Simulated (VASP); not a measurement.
# Core-hole spectrum of SrVO3, part 2 of 3

Aim: an X-ray absorption edge of SrVO3 by the supercell core-hole method. The cell has space group Pm-3m. The start is a cell from a database of measured crystal structures.

VASP 6.6.1, plane waves and PAW; the level of theory is named at each step.

Still holding for the runs below: The magnetic state follows from one typed start and may not be the lowest. The k-mesh is coarse for a metal.

So far: The starting structure; Supercell without a hole.

## (3) K edge, Wyckoff site O d, full hole, excited electron kept

This step: supercell core-hole method, PBE, full hole, excited electron kept, spin-polarised from an antiferromagnetic start, DFT+U (V d 3 eV); plane waves and PAW (O, Sr_sv, V_sv, O) (VASP 6.6.1).

One core electron of the first atom, a species of its own in POSCAR, is moved to the lowest empty state, so the cell stays neutral. NBANDS covers the range above the edge.

Input file INCAR:

```
SYSTEM = SrVO3
PREC = Accurate
ENCUT = 400
EDIFF = 1E-06
NELM = 100
ISMEAR = 0
SIGMA = 0.05
LREAL = .FALSE.
ALGO = Normal
GGA = PE
NBANDS = 112
ISPIN = 2
MAGMOM = 0 0 0 2 -2 0 0 0 0 0
LDAU = .TRUE.
LDAUTYPE = 2
LDAUL = -1 -1 2 -1
LDAUU = 0 0 3 0
LDAUJ = 0 0 0 0
LDAUPRINT = 1
LASPH = .TRUE.
LMAXMIX = 4
LWAVE = .FALSE.
LCHARG = .FALSE.
KPAR = 2
ICORELEVEL = 2
CLNT = 1
CLN = 1
CLL = 0
CLZ = 1
CH_LSPEC = .TRUE.
CH_NEDOS = 1500
CH_SIGMA = 0.5
```

Input file POSCAR:

```
SrVO3
1.0
    3.8409000000      3.8409000000      0.0000000000
    0.0000000000      3.8409000000      3.8409000000
    3.8409000000      0.0000000000      3.8409000000
O Sr V O
1 2 2 5
Direct
    0.7500000000      0.2500000000      0.2500000000
    0.2500000000      0.2500000000      0.2500000000
    0.7500000000      0.7500000000      0.7500000000
    0.0000000000      0.0000000000      0.0000000000
    0.5000000000      0.5000000000      0.5000000000
    0.2500000000      0.7500000000      0.7500000000
    0.2500000000      0.2500000000      0.7500000000
    0.7500000000      0.7500000000      0.2500000000
    0.2500000000      0.7500000000      0.2500000000
    0.7500000000      0.2500000000      0.7500000000
```

Input file KPOINTS:

```
Automatic mesh
0
Gamma
3 3 3
0 0 0
```

The projector-augmented-wave data sets are O, Sr_sv, V_sv and O (PBE family, release 64).

Command:

```bash
$ mpirun -np 8 vasp_std
```

The program printed:

```text
[banner, memory and clock lines left out]
running    8 mpi-ranks, on    1 nodes
 distrk:  each k-point on    4 cores,    2 groups
 distr:  one band on    1 cores,    4 groups

 POSCAR found type information on POSCAR O SrV O
 POSCAR found :  4 types and      10 ions
|                                                                             |
|           W    W    AA    RRRRR   N    N  II  N    N   GGGG   !!!           |
|           W    W   A  A   R    R  NN   N  II  NN   N  G    G  !!!           |
|           W    W  A    A  R    R  N N  N  II  N N  N  G       !!!           |
|           W WW W  AAAAAA  RRRRR   N  N N  II  N  N N  G  GGG   !            |
|           WW  WW  A    A  R   R   N   NN  II  N   NN  G    G                |
|           W    W  A    A  R    R  N    N  II  N    N   GGGG   !!!           |
|                                                                             |
|     For optimal performance we recommend to set                             |
|       NCORE = 2 up to number-of-cores-per-socket                            |
|     NCORE specifies how many cores store one orbital (NPAR=cpu/NCORE).      |
|     This setting can greatly improve the performance of VASP for DFT.       |
|     The default, NCORE=1 might be grossly inefficient on modern             |
|     multi-core architectures or massively parallel machines. Do your        |
|     Unfortunately you need to use the default for GW and RPA                |
|     calculations (for HF NCORE is supported but not extensively tested      |
|     yet).                                                                   |
|                                                                             |

 LDA part: xc-table for (Slater+PW92), standard interpolation
 POSCAR, INCAR and KPOINTS ok, starting setup
 FFT: planning ... GRIDC
 FFT: planning ... GRID_SOFT
 FFT: planning ... GRID
 WAVECAR not read
 entering main loop
       N       E                     dE             d eps       ncg     rms          rms(c)
DAV:   1     0.582418303120E+03    0.58242E+03   -0.30894E+04  2688   0.638E+02
DAV:   2    -0.187702715725E+03   -0.77012E+03   -0.72056E+03  2864   0.247E+02
DAV:   3    -0.236551130053E+03   -0.48848E+02   -0.47485E+02  3288   0.645E+01
DAV:   4    -0.238526923379E+03   -0.19758E+01   -0.19612E+01  3776   0.851E+00
DAV:   5    -0.238538835344E+03   -0.11912E-01   -0.11909E-01  3160   0.738E-01    0.565E+01
DAV:   6    -0.210694704427E+03    0.27844E+02   -0.37138E+01  3256   0.405E+01    0.260E+01
DAV:   7    -0.209990985039E+03    0.70372E+00   -0.11953E+01  2984   0.187E+01    0.221E+01
DAV:   8    -0.209481059348E+03    0.50993E+00   -0.64107E-01  3168   0.448E+00    0.109E+01
DAV:   9    -0.209496628429E+03   -0.15569E-01   -0.16720E-01  3352   0.184E+00    0.321E+00
DAV:  10    -0.209511083280E+03   -0.14455E-01   -0.40105E-02  3104   0.691E-01    0.859E-01
DAV:  11    -0.209511310891E+03   -0.22761E-03   -0.24757E-03  3168   0.189E-01    0.524E-01
DAV:  12    -0.209511718439E+03   -0.40755E-03   -0.73750E-04  2976   0.114E-01    0.295E-01
DAV:  13    -0.209511792303E+03   -0.73864E-04   -0.23886E-04  2968   0.836E-02    0.646E-02
DAV:  14    -0.209511812276E+03   -0.19973E-04   -0.34346E-05  3040   0.218E-02    0.176E-02
DAV:  15    -0.209511815535E+03   -0.32590E-05   -0.70585E-06  2944   0.918E-03    0.965E-03
DAV:  16    -0.209511816483E+03   -0.94815E-06   -0.76698E-07  2560   0.355E-03
   1 F= -.20951182E+03 E0= -.20950424E+03  d E =-.151577E-01  mag=     0.0000
 Starting Core_Hole_Spec
 Ending Core_Hole_Spec
```

Elapsed: 16 s, on 8 MPI ranks of Intel Xeon Platinum 8488C (Sapphire Rapids), shared host; peak memory 1.4 GiB.

From OUTCAR (step 3):

```text
 Found      6 irreducible k-points:

   k-points           NKPTS =      6   k-points in BZ     NKDIM =      6   number of bands    NBANDS=    112

   NELECT =      83.0000    total number of electrons

atom =   4  type =  3  l = 2

 onsite density matrix

spin component  1

  0.1346  0.0000  0.0000 -0.0000  0.0000
  0.0000  0.7485  0.0000  0.0000 -0.0000
  0.0000  0.0000  0.2522  0.0000 -0.0000
 -0.0000  0.0000  0.0000  0.7485  0.0000
  0.0000 -0.0000 -0.0000  0.0000  0.3102

spin component  2

  0.1074 -0.0000 -0.0000  0.0000  0.0000
 -0.0000  0.0989  0.0000 -0.0000  0.0000
 -0.0000  0.0000  0.2267  0.0000 -0.0000
  0.0000 -0.0000  0.0000  0.0989 -0.0000
  0.0000  0.0000 -0.0000 -0.0000  0.2712

 occupancies and eigenvectors

  o =  0.0989  v =  0.0000  0.0000  0.0000  0.0000  0.0000  0.0000 -0.9349  0.0000  0.3548  0.0000      0.0000  0.0000  0.0000  0.0000  0.0000  0.0000  0.0000  0.0000  0.0000  0.0000
  o =  0.0989  v =  0.0000  0.0000  0.0000  0.0000  0.0000  0.0000 -0.3548  0.0000 -0.9349 -0.0000      0.0000  0.0000  0.0000  0.0000  0.0000  0.0000  0.0000  0.0000  0.0000  0.0000
  o =  0.1074  v =  0.0000  0.0000  0.0000  0.0000  0.0000  1.0000  0.0000  0.0000  0.0000  0.0000      0.0000  0.0000  0.0000  0.0000  0.0000  0.0000  0.0000  0.0000  0.0000  0.0000
  o =  0.1346  v =  1.0000  0.0000  0.0000  0.0000  0.0000  0.0000  0.0000  0.0000  0.0000  0.0000      0.0000  0.0000  0.0000  0.0000  0.0000  0.0000  0.0000  0.0000  0.0000  0.0000
  o =  0.2267  v =  0.0000  0.0000  0.0000  0.0000  0.0000  0.0000 -0.0000 -1.0000 -0.0000 -0.0000      0.0000  0.0000  0.0000  0.0000  0.0000  0.0000  0.0000  0.0000  0.0000  0.0000
  o =  0.2522  v =  0.0000 -0.0000 -1.0000 -0.0000 -0.0000  0.0000  0.0000  0.0000  0.0000  0.0000      0.0000  0.0000  0.0000  0.0000  0.0000  0.0000  0.0000  0.0000  0.0000  0.0000
  o =  0.2712  v =  0.0000  0.0000  0.0000  0.0000  0.0000  0.0000  0.0000 -0.0000  0.0000  1.0000      0.0000  0.0000  0.0000  0.0000  0.0000  0.0000  0.0000  0.0000  0.0000  0.0000
  o =  0.3102  v =  0.0000  0.0000 -0.0000 -0.0000  1.0000  0.0000  0.0000  0.0000  0.0000  0.0000      0.0000  0.0000  0.0000  0.0000  0.0000  0.0000  0.0000  0.0000  0.0000  0.0000
  o =  0.7485  v =  0.0000  0.9956 -0.0000 -0.0932 -0.0000  0.0000  0.0000  0.0000  0.0000  0.0000      0.0000  0.0000  0.0000  0.0000  0.0000  0.0000  0.0000  0.0000  0.0000  0.0000
  o =  0.7485  v =  0.0000  0.0932 -0.0000  0.9956  0.0000  0.0000  0.0000  0.0000  0.0000  0.0000      0.0000  0.0000  0.0000  0.0000  0.0000  0.0000  0.0000  0.0000  0.0000  0.0000

atom =   5  type =  3  l = 2

 onsite density matrix

spin component  1

  0.1074 -0.0000  0.0000  0.0000  0.0000
 -0.0000  0.0989 -0.0000  0.0000  0.0000
  0.0000 -0.0000  0.2267 -0.0000  0.0000
  0.0000  0.0000 -0.0000  0.0989 -0.0000
  0.0000  0.0000  0.0000 -0.0000  0.2712

spin component  2

  0.1346 -0.0000 -0.0000 -0.0000  0.0000
 -0.0000  0.7485 -0.0000 -0.0000 -0.0000
 -0.0000 -0.0000  0.2522  0.0000  0.0000
 -0.0000 -0.0000  0.0000  0.7485  0.0000
  0.0000 -0.0000  0.0000  0.0000  0.3102

 occupancies and eigenvectors

  o =  0.0989  v =  0.0000  0.9986 -0.0000  0.0526  0.0000  0.0000  0.0000  0.0000  0.0000  0.0000      0.0000  0.0000  0.0000  0.0000  0.0000  0.0000  0.0000  0.0000  0.0000  0.0000
  o =  0.0989  v =  0.0000 -0.0526 -0.0000  0.9986  0.0000  0.0000  0.0000  0.0000  0.0000  0.0000      0.0000  0.0000  0.0000  0.0000  0.0000  0.0000  0.0000  0.0000  0.0000  0.0000
  o =  0.1074  v =  1.0000  0.0000  0.0000  0.0000  0.0000  0.0000  0.0000  0.0000  0.0000  0.0000      0.0000  0.0000  0.0000  0.0000  0.0000  0.0000  0.0000  0.0000  0.0000  0.0000
  o =  0.1346  v =  0.0000  0.0000  0.0000  0.0000  0.0000  1.0000  0.0000  0.0000  0.0000  0.0000      0.0000  0.0000  0.0000  0.0000  0.0000  0.0000  0.0000  0.0000  0.0000  0.0000
  o =  0.2267  v =  0.0000  0.0000  1.0000  0.0000 -0.0000  0.0000  0.0000  0.0000  0.0000  0.0000      0.0000  0.0000  0.0000  0.0000  0.0000  0.0000  0.0000  0.0000  0.0000  0.0000
  o =  0.2522  v =  0.0000  0.0000  0.0000  0.0000  0.0000  0.0000  0.0000  1.0000  0.0000 -0.0000      0.0000  0.0000  0.0000  0.0000  0.0000  0.0000  0.0000  0.0000  0.0000  0.0000
  o =  0.2712  v =  0.0000 -0.0000  0.0000 -0.0000  1.0000  0.0000  0.0000  0.0000  0.0000  0.0000      0.0000  0.0000  0.0000  0.0000  0.0000  0.0000  0.0000  0.0000  0.0000  0.0000
  o =  0.3102  v =  0.0000  0.0000  0.0000  0.0000  0.0000  0.0000  0.0000  0.0000 -0.0000  1.0000      0.0000  0.0000  0.0000  0.0000  0.0000  0.0000  0.0000  0.0000  0.0000  0.0000
  o =  0.7485  v =  0.0000  0.0000  0.0000  0.0000  0.0000  0.0000  0.8308 -0.0000  0.5565  0.0000      0.0000  0.0000  0.0000  0.0000  0.0000  0.0000  0.0000  0.0000  0.0000  0.0000
  o =  0.7485  v =  0.0000  0.0000  0.0000  0.0000  0.0000  0.0000  0.5565 -0.0000 -0.8308 -0.0000      0.0000  0.0000  0.0000  0.0000  0.0000  0.0000  0.0000  0.0000  0.0000  0.0000

 the core state eigenenergies are
   1-  1s   -565.8963
   2-  1s -15922.5568  2s  -2145.1280  2p  -1904.5186  3s   -321.1461  3p   -243.5161
       3d   -115.4119
   3-  1s -15922.5568  2s  -2145.1280  2p  -1904.5186  3s   -321.1461  3p   -243.5161
       3d   -115.4119
   4-  1s  -5352.8862  2s   -591.7590  2p   -492.2151
   5-  1s  -5352.8862  2s   -591.7590  2p   -492.2151
   6-  1s   -499.2907
   7-  1s   -499.6337
   8-  1s   -499.6337
   9-  1s   -499.6337
  10-  1s   -499.6337

 E-fermi :   6.0717

 spin component 1
 k-point     1 :       0.0000    0.0000    0.0000
  band No.  band energies     occupation
    ...
     38       4.5494      1.00000
     39       4.5605      1.00000
     40       4.5605      1.00000
     41       5.2547      1.00000
     42       5.2547      1.00000
     43       6.5072      0.00000
     44       8.4247      0.00000
     45       8.8577      0.00000
     46       9.1428      0.00000
     47       9.3080      0.00000
    ...

 k-point     2 :       0.3333    0.0000    0.0000
  band No.  band energies     occupation
    ...
     38       3.9035      1.00000
     39       3.9285      1.00000
     40       4.1906      1.00000
     41       5.7024      1.00000
     42       5.8194      1.00000
     43       7.3092      0.00000
     44       8.6978      0.00000
     45       9.1245      0.00000
     46       9.1860      0.00000
     47       9.5553      0.00000
    ...

 k-point     3 :       0.3333    0.3333    0.0000
  band No.  band energies     occupation
    ...
     37       3.2144      1.00000
     38       3.3757      1.00000
     39       3.4255      1.00000
     40       4.4058      1.00000
     41       5.2447      1.00000
     42       6.1287      0.05375
     43       7.8164      0.00000
     44       8.7689      0.00000
     45       8.7850      0.00000
     46       9.2639      0.00000
    ...

 k-point     4 :       0.0000    0.3333    0.3333
  band No.  band energies     occupation
    ...
     36       3.1750      1.00000
     37       3.1750      1.00000
     38       3.7889      1.00000
     39       3.7889      1.00000
     40       4.4750      1.00000
     41       6.0897      0.30571
     42       6.0897      0.30569
     43       6.6286      0.00000
     44       8.4457      0.00000
     45       8.9816      0.00000
    ...

  Total        3.1057497      3.1057497      7.9293465      0.0000000      0.0000000      0.0000000
  in kB       43.9084433     43.9084433    112.1034508      0.0000000      0.0000000      0.0000000
  external PRESSURE =      66.6401125 kB  Pullay stress =       0.0000000 kB

 POSITION                                       TOTAL-FORCE (eV/Angst)
 -----------------------------------------------------------------------------------
      3.84090      3.84090      1.92045         0.000000      0.000000     -0.000000
      1.92045      1.92045      1.92045         0.000000     -0.000000     -0.000000
      5.76135      5.76135      5.76135         0.000000     -0.000000     -0.000000
      0.00000      0.00000      0.00000         0.000000     -0.000000     -3.154603
      3.84090      3.84090      3.84090         0.000000     -0.000000      3.154603
      3.84090      3.84090      5.76135         0.000000     -0.000000     -0.000000
      3.84090      1.92045      3.84090         0.000000      0.000000     -0.000000
      3.84090      5.76135      3.84090         0.000000     -0.000000     -0.000000
      1.92045      3.84090      3.84090        -0.000000     -0.000000     -0.000000
      5.76135      3.84090      3.84090        -0.000000     -0.000000     -0.000000
 -----------------------------------------------------------------------------------
    total drift:                                0.000000      0.000000     -0.000000

  FREE ENERGIE OF THE ION-ELECTRON SYSTEM (eV)
  ---------------------------------------------------
  free  energy   TOTEN  =      -209.5118164830 eV

  energy  without entropy=     -209.4966587970  energy(sigma->0) =     -209.50423764

[... 8 parts as in an earlier step ...]

[... 4 further parts left out ...]
```

Numbers from this step:

| Property | Result |
| --- | --- |
| free energy (TOTEN) | -209.5118 eV |
| energy at zero smearing | -209.5042 eV |
| Fermi energy | 6.072 eV |
| pressure | 6.664 GPa |

The imaginary dielectric function times 10^5 has structure finer than the step of the table below, so its rows give means over 2.5 eV, whole bins alone (the curve runs from 517 to 562 eV). Peaks (eV: height): xx 523.99: 20.3, 527.31: 39.8, 533.72: 28.3, 536.12: 22.3, 542.19: 32.0, 549.62: 13.5, 553.74: 22.3; zz 524.45: 34.7, 526.28: 61.7, 535.21: 56.5, 549.74: 13.1, 554.09: 19.3.

Smoothed further by a Gaussian, to a width of roughly 1 to 1.2 eV in all; heights scale with one over the cell volume; the energy axis is the program's own, and the fall at its high end is where NBANDS ends. The imaginary dielectric function times 10^5 by photon energy; means over each step:

```csv
photon energy (eV),xx,zz
520.0,5.21,0.360
522.5,4.77,2.49
525.0,13.8,34.7
527.5,30.5,27.0
530.0,11.0,0.958
532.5,19.2,16.8
535.0,19.3,49.2
537.5,8.23,20.2
540.0,11.5,5.36
542.5,23.9,6.01
545.0,13.0,4.78
547.5,4.29,3.66
550.0,11.5,9.20
552.5,15.5,8.59
555.0,11.4,8.49
557.5,0.0242,0.00143
560.0,0,0
```

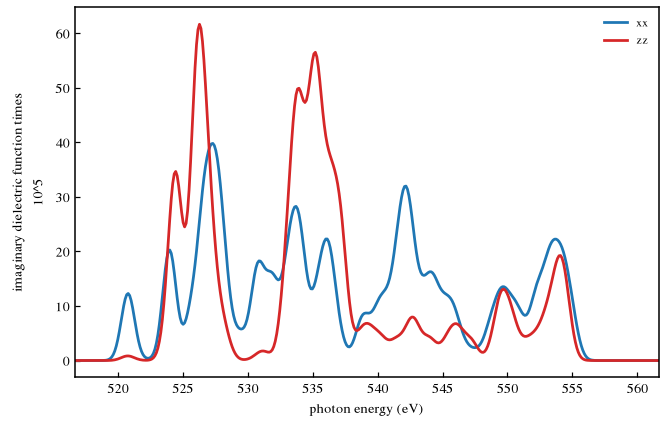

Imaginary dielectric function times 10^5 against photon energy.

The smoothed xx curve reaches a tenth of its top at about 520 eV.

(Part 2 of 3 ends here.)

[Lines on the potential files, build, host, timing and source positions are cut from VASP's logs without a mark.]

[Logs are printed without paths, hosts, clocks, repeated set-up lines and the standing remarks that a program may print on its own settings, such as how far it seeks lower states.]

[Hosts, paths, dates, database ids (printed as entryN), source tags and the programs' standing remarks are cut or masked in the printed files.]
